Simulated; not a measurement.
# BH₅O₂SiTe: a spread of methods and bases, part 2 of 2

Gaussian basis; the settings change from run to run. The steps go on from the part before.

## (7) B2PLYP/def2-TZVPP

Set apart from the defaults: multiplicity 3.

in.yaml reads:

```yaml
crystal:
  periodic: [false, false, false]
  atoms:
    - {symbol: O, position_ang: [0.953675, -0.925215, 1.047922]}
    - {symbol: B, position_ang: [0.824544, -1.232038, -0.265629]}
    - {symbol: O, position_ang: [1.538625, -2.248421, -0.802583]}
    - {symbol: Te, position_ang: [-0.507327, -0.218029, -1.688092]}
    - {symbol: Si, position_ang: [-1.187888, 1.597767, -0.132953]}
    - {symbol: H, position_ang: [0.376249, -0.218085, 1.351398]}
    - {symbol: H, position_ang: [2.091301, -2.689111, -0.147923]}
    - {symbol: H, position_ang: [-2.633302, 1.886216, -0.297776]}
    - {symbol: H, position_ang: [-0.959946, 1.148457, 1.274241]}
    - {symbol: H, position_ang: [-0.412731, 2.847258, -0.335705]}
basis:
  gaussian: {orbitals: def2-TZVPP}
magnetization: {spin_polarized: true, initial_magnetization: 2}
hamiltonian: {xc: {name: B2PLYP}}
output: {forces: true}
```

On the command line:

```console
> dft run in.yaml --threads 4 --pin off --events-out ev --progress --plain --max-ram 10444MiB
```

The program printed (excerpt; [...] marks lines left out):

```text
Functional definition: B2PLYP
  name "B2PLYP"
  cite "Grimme, J. Chem. Phys. 124, 034108 (2006) doi:10.1063/1.2148954"
  cite "Becke, Phys. Rev. A 38, 3098 (1988) doi:10.1103/PhysRevA.38.3098"
  cite "Lee, Yang & Parr, Phys. Rev. B 37, 785 (1988) doi:10.1103/PhysRevB.37.785"
[...]
1713 factors; integrals over basis functions are off by at most 1.1e-3 eV
[...]
mean field -20002.89864272 eV, -735.0929666683 hartree, gradient 9.9e-6 eV, S^2 2.009649; 6 other end points of the search recorded, 0 dependent functions left out
12 core orbitals not correlated: weight in the atoms' cores, before any rotation towards them, 1.000 or more for the frozen orbitals, at most 0.000 for the correlated occupied ones
reference -20002.89882250 eV, -735.0929732751 hartree; 21, 19 occupied and 222, 224 virtual orbitals, 1713 factors
second order -37.55335676 eV of doubles, -0.00000000 eV of singles
[...]
Atom 0 at     0.953675    -0.925215     1.047922 Å, force    -0.071543    -0.025759     0.040797 eV/Å
Atom 1 at     0.824544    -1.232038    -0.265629 Å, force     0.560052    -0.215868     0.855969 eV/Å
Atom 2 at     1.538625    -2.248421    -0.802583 Å, force    -0.091582     0.069762    -0.096667 eV/Å
Atom 3 at    -0.507327    -0.218029    -1.688092 Å, force     0.169691    -2.352496    -3.744307 eV/Å
Atom 4 at    -1.187888     1.597767    -0.132953 Å, force    -0.404808     2.021209     2.565097 eV/Å
Atom 5 at     0.376249    -0.218085     1.351398 Å, force    -0.056519     0.147945     0.040518 eV/Å
Atom 6 at     2.091301    -2.689111    -0.147923 Å, force     0.027972     0.011420     0.009055 eV/Å
Atom 7 at    -2.633302     1.886216    -0.297776 Å, force     0.062297    -0.087418    -0.109676 eV/Å
Atom 8 at    -0.959946     1.148457     1.274241 Å, force    -0.155742     0.307689     0.470077 eV/Å
Atom 9 at    -0.412731     2.847258    -0.335705 Å, force    -0.039817     0.123517    -0.030862 eV/Å
Dipole moment:     0.191730    -0.269311     0.080046 e Å
```

Wall time 37 s (4 threads of AMD EPYC 7B13, shared host); peak memory 1.4 GiB.

Largest force 4.425 eV/Å, dipole 1.63 D, ⟨S²⟩ 2.010.

## (8) revPBE/def2-TZVPP

Set apart from the defaults: charge +1, multiplicity 2, atoms shaken by 0.15 Å, D4 dispersion.

in.yaml reads:

```yaml
crystal:
  periodic: [false, false, false]
  atoms:
    - {symbol: O, position_ang: [0.828719, -1.127208, 1.022926]}
    - {symbol: B, position_ang: [0.800593, -1.291310, -0.203432]}
    - {symbol: O, position_ang: [1.390593, -2.086646, -0.898639]}
    - {symbol: Te, position_ang: [-0.516079, 0.169352, -1.666297]}
    - {symbol: Si, position_ang: [-1.437706, 1.530505, -0.167342]}
    - {symbol: H, position_ang: [0.305597, -0.217506, 1.351652]}
    - {symbol: H, position_ang: [2.096245, -2.851051, -0.065596]}
    - {symbol: H, position_ang: [-2.836151, 2.013936, -0.526747]}
    - {symbol: H, position_ang: [-0.903139, 1.073813, 1.418891]}
    - {symbol: H, position_ang: [-0.241811, 2.861275, -0.569933]}
basis:
  gaussian: {orbitals: def2-TZVPP}
total_charge: 1
magnetization: {spin_polarized: true, initial_magnetization: 1}
hamiltonian: {xc: {name: revPBE}, dispersion: d4}
output: {forces: true}
```

Launched as before.

The program printed (excerpt; [...] marks lines left out):

```text
Functional definition: revPBE
  name "revPBE"
  cite "Zhang & Yang, Phys. Rev. Lett. 80, 890 (1998) doi:10.1103/PhysRevLett.80.890"
  cite "Perdew, Burke & Ernzerhof, Phys. Rev. Lett. 77, 3865 (1996) doi:10.1103/PhysRevLett.77.3865"
[...]
1440 factors; their error is unknown
[...]
mean field -20014.47018530 eV, -735.5182130146 hartree, gradient 8.9e-5 eV, S^2 0.756080; 1 other end points of the search recorded, 0 dependent functions left out
[...]
reference -20014.47024540 eV, -735.5182152234 hartree; 32, 31 occupied and 223, 224 virtual orbitals, 1440 factors
Total energy: -20015.18110758 eV, -735.5443389266 hartree
Atom 0 at     0.828719    -1.127208     1.022926 Å, force    -2.263729     4.791148     7.684881 eV/Å
Atom 1 at     0.800593    -1.291310    -0.203432 Å, force    -3.536803     4.329636    -1.352016 eV/Å
Atom 2 at     1.390593    -2.086646    -0.898639 Å, force     6.584794    -8.574118    -2.314146 eV/Å
Atom 3 at    -0.516079     0.169352    -1.666297 Å, force     1.927320    -3.156859    -3.320179 eV/Å
Atom 4 at    -1.437706     1.530505    -0.167342 Å, force     0.229790     3.786170     4.152887 eV/Å
Atom 5 at     0.305597    -0.217506     1.351652 Å, force     1.617254    -3.025874    -0.686294 eV/Å
Atom 6 at     2.096245    -2.851051    -0.065596 Å, force    -2.601526     2.799437    -3.342877 eV/Å
Atom 7 at    -2.836151     2.013936    -0.526747 Å, force     0.454434    -0.165970     0.464166 eV/Å
Atom 8 at    -0.903139     1.073813     1.418891 Å, force    -0.980542     0.625058    -1.798954 eV/Å
Atom 9 at    -0.241811     2.861275    -0.569933 Å, force    -1.430991    -1.408628     0.512532 eV/Å
Dipole moment:    -0.027125     0.085774     0.547335 e Å
```

Run time: 4.3 s. Hardware: 4 threads of AMD EPYC 7B13, shared host; peak memory 0.42 GiB.

Largest force 11.056 eV/Å, ⟨S²⟩ 0.756.

## (9) B2GP-PLYP/def2-mTZVPP

This run has a grid of angular degree 47, a point charge of 1.00 e beside it.

in.yaml reads:

```yaml
crystal:
  periodic: [false, false, false]
  atoms:
    - {symbol: O, position_ang: [0.953675, -0.925215, 1.047922]}
    - {symbol: B, position_ang: [0.824544, -1.232038, -0.265629]}
    - {symbol: O, position_ang: [1.538625, -2.248421, -0.802583]}
    - {symbol: Te, position_ang: [-0.507327, -0.218029, -1.688092]}
    - {symbol: Si, position_ang: [-1.187888, 1.597767, -0.132953]}
    - {symbol: H, position_ang: [0.376249, -0.218085, 1.351398]}
    - {symbol: H, position_ang: [2.091301, -2.689111, -0.147923]}
    - {symbol: H, position_ang: [-2.633302, 1.886216, -0.297776]}
    - {symbol: H, position_ang: [-0.959946, 1.148457, 1.274241]}
    - {symbol: H, position_ang: [-0.412731, 2.847258, -0.335705]}
basis:
  gaussian: {orbitals: def2-mTZVPP, final_grid: {core_spheres: 20, valence_spheres: 16, degree: 47}, point_charges: [{charge: 1.00, position_ang: [5.814, -0.740, 0.368]}]}
hamiltonian: {xc: {name: B2GP-PLYP}}
output: {forces: true}
```

The command is unchanged.

The program printed (excerpt; [...] marks lines left out):

```text
Functional definition: B2GP-PLYP
  name "B2GP-PLYP"
  cite "Karton, Tarnopolsky, Lamère, Schatz & Martin, J. Phys. Chem. A 112, 12868 (2008) doi:10.1021/jp801805p"
  cite "Becke, Phys. Rev. A 38, 3098 (1988) doi:10.1103/PhysRevA.38.3098"
  cite "Lee, Yang & Parr, Phys. Rev. B 37, 785 (1988) doi:10.1103/PhysRevB.37.785"
[...]
1516 factors; integrals over basis functions are off by at most 1.2e-3 eV
[...]
mean field -20000.83789675 eV, -735.0172356506 hartree, gradient 2.8e-6 eV, S^2 0.000000; 0 other end points of the search recorded, 0 dependent functions left out
12 core orbitals not correlated: weight in the atoms' cores, before any rotation towards them, 1.000 or more for the frozen orbitals, at most 0.000 for the correlated occupied ones
reference -20000.83802499 eV, -735.0172403635 hartree; 20, 20 occupied and 123, 123 virtual orbitals, 1516 factors
[...]
Atom 0 at     0.953675    -0.925215     1.047922 Å, force     0.328603    -0.019291     0.193821 eV/Å
Atom 1 at     0.824544    -1.232038    -0.265629 Å, force    -0.583150     0.330286    -0.211541 eV/Å
Atom 2 at     1.538625    -2.248421    -0.802583 Å, force     0.556619    -0.180992    -0.044153 eV/Å
Atom 3 at    -0.507327    -0.218029    -1.688092 Å, force     0.127049    -0.210104    -0.192866 eV/Å
Atom 4 at    -1.187888     1.597767    -0.132953 Å, force    -0.319487     0.541959     0.373794 eV/Å
Atom 5 at     0.376249    -0.218085     1.351398 Å, force    -0.076188     0.009648     0.059183 eV/Å
Atom 6 at     2.091301    -2.689111    -0.147923 Å, force    -0.204437    -0.194500     0.044345 eV/Å
Atom 7 at    -2.633302     1.886216    -0.297776 Å, force     0.277824    -0.089726     0.003232 eV/Å
Atom 8 at    -0.959946     1.148457     1.274241 Å, force     0.019181     0.026044    -0.220935 eV/Å
Atom 9 at    -0.412731     2.847258    -0.335705 Å, force    -0.087954    -0.242306     0.019507 eV/Å
Dipole moment:    -0.299847     0.219547     0.278686 e Å
```

Wall time 11 s (4 threads of AMD EPYC 7B13, shared host); peak memory 0.6 GiB.

Largest force 0.732 eV/Å, dipole 2.23 D.

## (10) wB97X/x2c-TZVPPall

Set apart from the defaults: atoms shaken by 0.08 Å, high accuracy.

in.yaml reads:

```yaml
crystal:
  periodic: [false, false, false]
  atoms:
    - {symbol: O, position_ang: [0.922505, -0.756536, 0.913544]}
    - {symbol: B, position_ang: [0.834048, -1.214613, -0.343670]}
    - {symbol: O, position_ang: [1.632122, -2.512158, -0.787248]}
    - {symbol: Te, position_ang: [-0.460424, -0.114595, -1.653542]}
    - {symbol: Si, position_ang: [-1.137477, 1.567693, -0.139942]}
    - {symbol: H, position_ang: [0.285079, -0.219415, 1.228918]}
    - {symbol: H, position_ang: [1.938594, -2.657689, -0.139073]}
    - {symbol: H, position_ang: [-2.543030, 1.926294, -0.264342]}
    - {symbol: H, position_ang: [-1.048267, 1.095678, 1.173003]}
    - {symbol: H, position_ang: [-0.356455, 2.845737, -0.382243]}
basis:
  gaussian: {orbitals: x2c-TZVPPall}
hamiltonian: {xc: {name: wB97X}}
accuracy: high
```

Launched as before.

The program printed (excerpt; [...] marks lines left out):

```text
Functional definition: wB97X
  name "wB97X"
  cite "Chai & Head-Gordon, J. Chem. Phys. 128, 084106 (2008) doi:10.1063/1.2834918"
  cite "Becke, J. Chem. Phys. 107, 8554 (1997) doi:10.1063/1.475007"
[...]
  # The coefficients of nought are those of the uniform gas.
[...]
      + exact_x_lr(omega)
[...]
      + integral(e_c_pw_opposite_spin*poly(b97_u_opposite, 1, cos1, cos2, cos3, cos4))
4659 factors; integrals over basis functions are off by at most 4.5e-8 eV
562 factors; integrals over basis functions are off by at most 2.4e-9 eV
[...]
mean field -197628.40565889 eV, -7262.7099506195 hartree, gradient 5.1e-8 eV, S^2 0.000000; 0 other end points of the search recorded, 0 dependent functions left out
reference -197628.40565529 eV, -7262.7099504874 hartree; 46, 46 occupied and 219, 219 virtual orbitals, 4659 factors
Total energy: -197628.40565529 eV, -7262.7099504874 hartree
Relativity: scalar
```

Wall time 35 s (4 threads of AMD EPYC 7B13, shared host); peak memory 2.7 GiB.

## (11) All runs side by side

| level | charge | multiplicity | geometry | functions | energy (eV) | time |
| --- | --- | --- | --- | --- | --- | --- |
| rPW86-PBE/def2-TZVPP | 0 | 1 | relaxed | 255 | -20053.248 | 4.7 s |
| B97/def2-TZVPP | 0 | 1 | scaled | 255 | -20026.650 | 7 s |
| PBE0/def2-TZVPD | 0 | 1 | scaled | 264 | -20019.958 | 16 s |
| SVWN5/def2-SVP | 0 | 3 | relaxed | 111 | -19936.520 | 2.7 s |
| PBEsol/def2-mTZVP | 0 | 3 | relaxed | 140 | -19974.996 | 4.9 s |
| B2PLYP/def2-TZVPP | 0 | 3 | relaxed | 255 | -20013.038 | 37 s |
| revPBE/def2-TZVPP | 1 | 2 | shaken | 255 | -20015.181 | 4.3 s |
| B2GP-PLYP/def2-mTZVPP | 0 | 1 | relaxed, point charge | 155 | -20009.583 | 11 s |
| wB97X/x2c-TZVPPall | 0 | 1 | shaken | 265 | -197628.406 | 35 s |

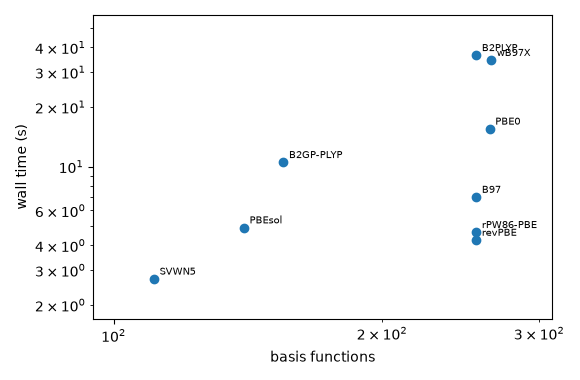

Wall time against the number of basis functions (shared host).

## (12) Summary of results

This closing draws on all 2 parts.

| quantity | value |
| --- | --- |
| runs | 9 |
| quickest | SVWN5/def2-SVP, 2.7 s |
| slowest | B2PLYP/def2-TZVPP, 37 s |

The runs differ in state or geometry as well as level, so their energies can't be set against each other. Run time spans a factor of 13, from SVWN5/def2-SVP to B2PLYP/def2-TZVPP. The jobs differ in tasks and options as well as level. At the PBE0-D4/def2-TZVP geometry and in the same state, runs without warnings or point charges leave forces up to 0.63 eV/Å (rPW86-PBE/def2-TZVPP), against 3.1 eV/Å where the atoms were moved.
